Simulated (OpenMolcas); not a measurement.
# OH (SMILES [OH]), step by step

Aim: a single-point energy (UHF/3-21G), then a single-point energy (CASSCF(3,3)/3-21G), then the energy (CASPT2(3,3)/3-21G), then the energy (SC-NEVPT2(3,3)/3-21G), then a single-point energy (MRCI(3,3)/3-21G) of OH. 

The results are computed with OpenMolcas 26.06.

3 further runs of the same task are left out: 1 that didn't finish, 2 set aside as unsound or not needed.

**What is known from experiment.**

The best established values for the free radical concern the A ²Σ⁺–X ²Π transition. Comb-referenced laser-induced fluorescence on a cold molecular beam puts the v = 0 origin of A at 971954529.2 MHz for ¹⁶OH and at 973940524.8 MHz for ¹⁶OD, the latter with errors of 0.021 and 0.062 MHz [1]. These are origins of an effective Hamiltonian written in N². The stretch is softer in A than in X, so zero-point energy lowers the origin by roughly 280 cm⁻¹ in OH and 200 cm⁻¹ in OD relative to the difference between the potential minima.

For OD, a fit to earlier term values gives 32528.873 cm⁻¹, counted from the lowest X level [2]. This is about 42 cm⁻¹ above the beam value because the zero of energy differs.

The rotational constants of A (v = 0) are 508601.5809 ± 0.0053 MHz for OH and 271124.841 ± 0.013 MHz for OD [1]. For X (v = 0), a global fit from earlier work gives 555661.4693 and 296158.6891 MHz [1], while another set based on earlier data has 18.5504 and 9.8831 cm⁻¹ [2]. The two OH values differ by about 0.016 cm⁻¹, probably through the form of the Hamiltonian. The spin-orbit constant of X in OH, also from earlier data, is −139.0746 cm⁻¹ [2].

Hyperfine constants of A (v = 0) come from fits that join the beam lines to earlier splittings. For the proton, b_F is 772.077 ± 0.026 MHz and c is 161.732 ± 0.068 MHz; for the deuteron they are 118.468 ± 0.020 and 24.863 ± 0.056 MHz, with eQq₀ = 0.277 ± 0.026 MHz [1]. The ratios of H to D, near 6.5, are those expected from the nuclear moments.

The D ²Σ⁻ state was measured by vacuum-ultraviolet Fourier-transform absorption in discharges through water vapour and helium. Counted from the lowest X level, its v = 0 and v = 1 origins are 81798.3457 ± 0.0084 and 84361.745 ± 0.033 cm⁻¹ in OH, and 81904.8700 ± 0.0092 and 83813.5024 ± 0.0059 cm⁻¹ in OD [2]. The vibrational intervals are thus 2563.40 and 1908.63 cm⁻¹. In OD, B is 8.22893 ± 0.00045 cm⁻¹ for v = 0 and 8.0568 ± 0.0059 cm⁻¹ for v = 1 [2].

Matrix values are less direct. The OH stretch lies at 3548.5 cm⁻¹ in irradiated, carbon-doped solid argon at 10 K [4]. A harmonic frequency for the free radical should be roughly 190 cm⁻¹ higher, mostly through anharmonicity, with some 20 cm⁻¹ due to the matrix. In solid neon at 7 K, OH from photolysed trace water shows sharp lines at 308 and 283 nm [3], which match the 0–0 and 1–0 bands of A–X.

The most doubtful value for structural comparison is B = 15.201 ± 0.014 cm⁻¹ for D (v = 0) in OH, a locally perturbed level fitted with higher-order terms [2]. It is about two per cent below what mass scaling from OD gives.

Sources

[1] "Precision spectra of $A\, ^2\Sigma^+,v'=0 \leftarrow X\, ^2\Pi_{3/2},v''=0,J''=3/2$ transitions in $^{16}$OH and $^{16}$OD" (2018, arXiv:1805.10194)
[2] "High-resolution one-photon absorption spectroscopy of the $D\,{}^2\Sigma^- \leftarrow X\,{}^2\Pi$ system of radical OH and OD" (2017, arXiv:1709.02509)
[3] "Can neutral and ionized PAHs be carriers of the UV extinction bump and the diffuse interstellar bands?" (2011, arXiv:1108.2972)
[4] "Laboratory experiments on the low temperature formation of carbonaceous grains in the ISM" (2017, arXiv:1710.08445)

The runs below aren't set against these values.

## 1. The molecule

OH has 2 atoms, charge 0, and is taken as a doublet. SMILES: `[OH]`. The O1–H2 distance was set to 2.409 Å, away from the relaxed value.

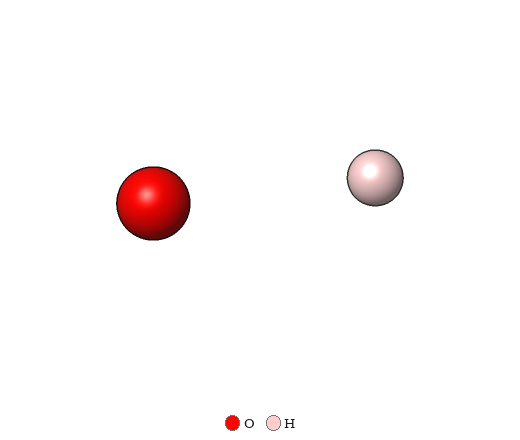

Viewed from a chosen angle; oxygen red, hydrogen pink.

## 2. The energy at UHF/3-21G (run 1)

Input file geom.xyz:

```xyz
2

O      1.647053    -0.527311     0.849706
H     -0.411770     0.131830    -0.212430
```

Input file step1.input:

```
>>> EXPORT MOLCAS_PRINT=2

&GATEWAY
  BasLib
  $CurrDir
  Coord
  geom.xyz
  Basis
  3-21G
  Group
  NoSym

&SEWARD

&SCF
  UHF
  Spin
  2
  Scramble
  0.25
  PrOrbitals
  1 1
```

The basis set 3-21G is read from a file made from the Basis Set Exchange's data (not shown).

Command:

```sh
$ export MOLCAS_MEM=1860
$ pymolcas step1.input > step1.log
```

Log:

```text
--- Start Module: gateway ---
[...]
--- Stop Module: gateway /rc=_RC_ALL_IS_WELL_ ---
--- Start Module: seward ---
[...]
      Basis functions           11
--- Stop Module: seward /rc=_RC_ALL_IS_WELL_ ---
--- Start Module: scf ---
[...]
       Convergence after  20 Iterations
[...]
::    Total SCF energy                                -74.8908292807
[...]
      Total spin, S                                     0.9070441767
[...]
      Total electronic charge=    9.000000
      Total            charge=   -0.000000
[...]
      Dipole Moment (debye):
      Origin of the operator (angstrom)=    1.5250   -0.4882    0.7867
                   X= -2.2002E-02               Y=  7.0441E-03               Z= -1.1351E-02           Total=  2.5740E-02
      Quadrupole Moment (debye*angstrom):
[...]
--- Stop Module: scf /rc=_RC_ALL_IS_WELL_ ---
[...]
```

It took 2 s on 1 thread of AMD EPYC 9R14 (Zen 4), shared host; peak memory 0.37 GiB.

## 3. The energy at CASSCF(3,3)/3-21G (run 2)

geom.xyz is that of step 2.

Input file step2.inp:

```
&GATEWAY
  BasLib=$CurrDir
  Coord=geom.xyz
  Basis=3-21G
  Group=NoSym

&SEWARD

&RASSCF
  FileOrb=$CurrDir/step1.UnaOrb
  Spin=2
  Nactel=3 0 0
  Inactive=3
  Ras2=3
  OrbListing=Nothing
```

The basis set 3-21G is read from a file made from the Basis Set Exchange's data (not shown).

Command:

```sh
$ export MOLCAS_MEM=1860
$ pymolcas step2.inp > step2.log
```

Log:

```text
--- Start Module: gateway ---
[...]
--- Stop Module: gateway /rc=_RC_ALL_IS_WELL_ ---
--- Start Module: seward ---
[...]
      Basis functions           11
--- Stop Module: seward /rc=_RC_ALL_IS_WELL_ ---
--- Start Module: rasscf ---
[...]
      Number of active orbitals                  3
[...]
      Spin quantum number                      0.5
[...]
      Active orbitals                            3
[...]
      Number of CSFs                             8
[...]
      Number of root(s) required                 1
[...]
      Convergence after 13 iterations
[...]
      printout of CI-coefficients larger than  0.05 for root  1
      energy=     -74.892102
      conf/sym  111     Coeff  Weight
             1  2u0  -0.71496 0.51117
             4  udu  -0.39274 0.15424
             6  uud  -0.22675 0.05141
             8  0u2  -0.53214 0.28317
      Natural orbitals and occupation numbers for root  1
      sym 1:   1.227994   1.000000   0.772006
      ************************************************************************************************************************
      *                                                    Final results                                                     *
[...]
::    RASSCF root number  1 Total energy:    -74.89210246
[...]
      Total electronic charge=    9.000000
      Total            charge=   -0.000000
[...]
      Dipole Moment (debye):
      Origin of the operator (angstrom)=    1.5250   -0.4882    0.7867
                   X= -5.1256E-02               Y=  1.6410E-02               Z= -2.6443E-02           Total=  5.9964E-02
      Quadrupole Moment (debye*angstrom):
[...]
--- Stop Module: rasscf /rc=_RC_ALL_IS_WELL_ ---
[...]
```

Run time: 2 s. Hardware: 1 thread of AMD EPYC 9R14 (Zen 4), shared host; peak memory 0.37 GiB.

## 4. The energy at CASPT2(3,3)/3-21G (run 3)

geom.xyz is that of step 3.

Input file step3.inp:

```
* HO CASPT2
>>> EXPORT MOLCAS_PRINT=2

&GATEWAY
 BasLib = $CurrDir
 Coord = geom.xyz
 Basis = 3-21G
 Group = NoSym

&SEWARD

&RASSCF
 FileOrb = $CurrDir/step2.RasOrb
 Spin = 2
 Nactel = 3 0 0
 Inactive = 3
 Ras2 = 3
 OrbListing = Nothing

&CASPT2
 Imaginary = 0.1
 Frozen = 1
```

The basis set 3-21G is read from a file made from the Basis Set Exchange's data (not shown).

Command:

```sh
$ export MOLCAS_MEM=1860
$ pymolcas step3.inp > step3.log
```

Log:

```text
--- Start Module: gateway ---
[...]
--- Stop Module: gateway /rc=_RC_ALL_IS_WELL_ ---
[...]
      Basis functions           11
[...]
--- Start Module: rasscf ---
[...]
      Number of active orbitals                  3
[...]
      Spin quantum number                      0.5
[...]
      Active orbitals                            3
[...]
      Number of CSFs                             8
[...]
      Number of root(s) required                 1
[...]
      Convergence after  4 iterations
[...]
      printout of CI-coefficients larger than  0.05 for root  1
      energy=     -74.892102
      conf/sym  111     Coeff  Weight
             1  2u0  -0.71496 0.51117
             4  udu  -0.39274 0.15424
             6  uud  -0.22675 0.05141
             8  0u2  -0.53214 0.28317
      Natural orbitals and occupation numbers for root  1
      sym 1:   1.227994   1.000000   0.772006
      ************************************************************************************************************************
      *                                                    Final results                                                     *
[...]
::    RASSCF root number  1 Total energy:    -74.89210246
[...]
      Total electronic charge=    9.000000
      Total            charge=   -0.000000
[...]
      Dipole Moment (debye):
      Origin of the operator (angstrom)=    1.5250   -0.4882    0.7867
                   X= -5.1256E-02               Y=  1.6410E-02               Z= -2.6443E-02           Total=  5.9964E-02
      Quadrupole Moment (debye*angstrom):
[...]
--- Stop Module: rasscf /rc=_RC_ALL_IS_WELL_ ---
--- Start Module: caspt2 ---
[...]
      E2 (Variational):          -0.0529077777
      Total energy:             -74.9450102329
[...]
      Reference weight:           0.98921
[...]
::    CASPT2 Root  1     Total energy:    -74.94501023
[...]
```

It took 1.9 s on 1 thread of AMD EPYC 9R14 (Zen 4), shared host; peak memory 0.37 GiB.

## 5. A single-point energy at SC-NEVPT2(3,3)/3-21G (run 4)

geom.xyz is that of step 4.

Input file step4.inp:

```
* HO NEVPT2
&GATEWAY
BasLib=$CurrDir
Coord=geom.xyz
Basis=3-21G
Group=NoSym
&SEWARD
&RASSCF
FileOrb=$CurrDir/step2.RasOrb
Spin=2
Nactel=3 0 0
Inactive=3
Ras2=3
OrbListing=Nothing
&CASPT2
SC-NEVPT2
Frozen=1
```

The basis set 3-21G is read from a file made from the Basis Set Exchange's data (not shown).

Command:

```sh
$ export MOLCAS_MEM=1860
$ pymolcas step4.inp > step4.log
```

Log:

```text
--- Start Module: gateway ---
[...]
--- Stop Module: gateway /rc=_RC_ALL_IS_WELL_ ---
[...]
      Basis functions           11
[...]
--- Start Module: rasscf ---
[...]
      Number of active orbitals                  3
[...]
      Spin quantum number                      0.5
[...]
      Active orbitals                            3
[...]
      Number of CSFs                             8
[...]
      Number of root(s) required                 1
[...]
      Convergence after  4 iterations
[...]
      printout of CI-coefficients larger than  0.05 for root  1
      energy=     -74.892102
      conf/sym  111     Coeff  Weight
             1  2u0  -0.71496 0.51117
             4  udu  -0.39274 0.15424
             6  uud  -0.22675 0.05141
             8  0u2  -0.53214 0.28317
      Natural orbitals and occupation numbers for root  1
      sym 1:   1.227994   1.000000   0.772006
      ************************************************************************************************************************
      *                                                    Final results                                                     *
[...]
::    RASSCF root number  1 Total energy:    -74.89210246
[...]
      Total electronic charge=    9.000000
      Total            charge=   -0.000000
[...]
      Dipole Moment (debye):
      Origin of the operator (angstrom)=    1.5250   -0.4882    0.7867
                   X= -5.1256E-02               Y=  1.6410E-02               Z= -2.6443E-02           Total=  5.9964E-02
      Quadrupole Moment (debye*angstrom):
[...]
--- Stop Module: rasscf /rc=_RC_ALL_IS_WELL_ ---
[...]
      E2 (Variational):          -0.0505180288
[...]
      E2 (Variational):          -0.0504990115
      Total energy:             -74.9426014667
[...]
      Reference weight:           0.99028
[...]
::    SC-NEVPT2 Root  1     Total energy:    -74.94260147
[...]
```

It took 1.9 s on 1 thread of AMD EPYC 9R14 (Zen 4), shared host; peak memory 0.37 GiB.

## 6. A single-point energy at MRCI(3,3)/3-21G (run 5)

geom.xyz is that of step 5.

Input file step5.input:

```
&GATEWAY
  BasLib=$CurrDir
  Coord=geom.xyz
  Basis=3-21G
  Group=NoSym

&SEWARD

&RASSCF
  FileOrb=$CurrDir/step2.RasOrb
  Spin=2
  Nactel=3 0 0
  Inactive=3
  Ras2=3
  OrbListing=Nothing

&MOTRA
  LumOrb
  Frozen=1

&GUGA
  Electrons=7
  Spin=2
  Inactive=2
  Active=3
  CIAll=1

&MRCI
  SDCI
```

The basis set 3-21G is read from a file made from the Basis Set Exchange's data (not shown).

Command:

```sh
$ export MOLCAS_MEM=1860
$ pymolcas step5.input > step5.log
```

Log:

```text
--- Start Module: gateway ---
[...]
      Basis functions           11
[...]
      Number of active orbitals                  3
[...]
      Spin quantum number                      0.5
[...]
      Active orbitals                            3
[...]
      Number of CSFs                             8
[...]
      Number of root(s) required                 1
[...]
      Convergence after  4 iterations
[...]
      printout of CI-coefficients larger than  0.05 for root  1
      energy=     -74.892102
      conf/sym  111     Coeff  Weight
             1  2u0  -0.71496 0.51117
             4  udu  -0.39274 0.15424
             6  uud  -0.22675 0.05141
             8  0u2  -0.53214 0.28317
      Natural orbitals and occupation numbers for root  1
      sym 1:   1.227994   1.000000   0.772006
      ************************************************************************************************************************
      *                                                    Final results                                                     *
[...]
::    RASSCF root number  1 Total energy:    -74.89210246
[...]
      Dipole Moment (debye):
      Origin of the operator (angstrom)=    1.5250   -0.4882    0.7867
                   X= -5.1256E-02               Y=  1.6410E-02               Z= -2.6443E-02           Total=  5.9964E-02
      Quadrupole Moment (debye*angstrom):
[...]
--- Start Module: guga ---
[...]
       (But an ACPF correction will be computed)
       USE THE DEFAULT ACPF G-VALUE GFAC=  0.28571428571428570
[...]
                      CI ENERGY:   -74.94941679
[...]
                ACPF CORRECTION:    -0.00052916
[...]
      Total electronic charge=    9.000000
      Total            charge=   -0.000000
[...]
     ACPF CORRECTION:     -0.00052916
[...]
  CI State   1     Total energy:    -74.94941679     QDav:     -0.00074357     QACPF:     -0.00052916
[...]
```

Run time: 2.1 s. Hardware: 1 thread of AMD EPYC 9R14 (Zen 4), shared host; peak memory 0.37 GiB.

## 7. Outcome

| quantity | value |
| --- | --- |
| run 1, UHF/3-21G: total energy | -74.89083 Eh |
| run 1, UHF/3-21G: dipole moment | 0.03 D |
| run 1, UHF/3-21G: HOMO energy (highest over α and β) | -13.40 eV |
| run 1, UHF/3-21G: LUMO energy (lowest over α and β) | 3.11 eV |
| run 1, UHF/3-21G: ⟨S²⟩ | 1.730 |
| run 2, CASSCF(3,3)/3-21G: total energy | -74.89210 Eh |
| run 2, CASSCF(3,3)/3-21G: dipole moment (CASSCF density) | 0.06 D |
| run 3, CASPT2(3,3)/3-21G: total energy | -74.94501 Eh |
| run 3, CASPT2(3,3)/3-21G: dipole moment (CASSCF density) | 0.06 D |
| run 4, SC-NEVPT2(3,3)/3-21G: total energy | -74.94260 Eh |
| run 4, SC-NEVPT2(3,3)/3-21G: dipole moment (CASSCF density) | 0.06 D |
| run 5, MRCI(3,3)/3-21G: total energy | -74.94942 Eh |
| run 5, MRCI(3,3)/3-21G: dipole moment (CASSCF density) | 0.06 D |

⟨S²⟩ (run 1, UHF/3-21G) is 1.73 where a pure doublet has 0.75: the reference is spin-contaminated.
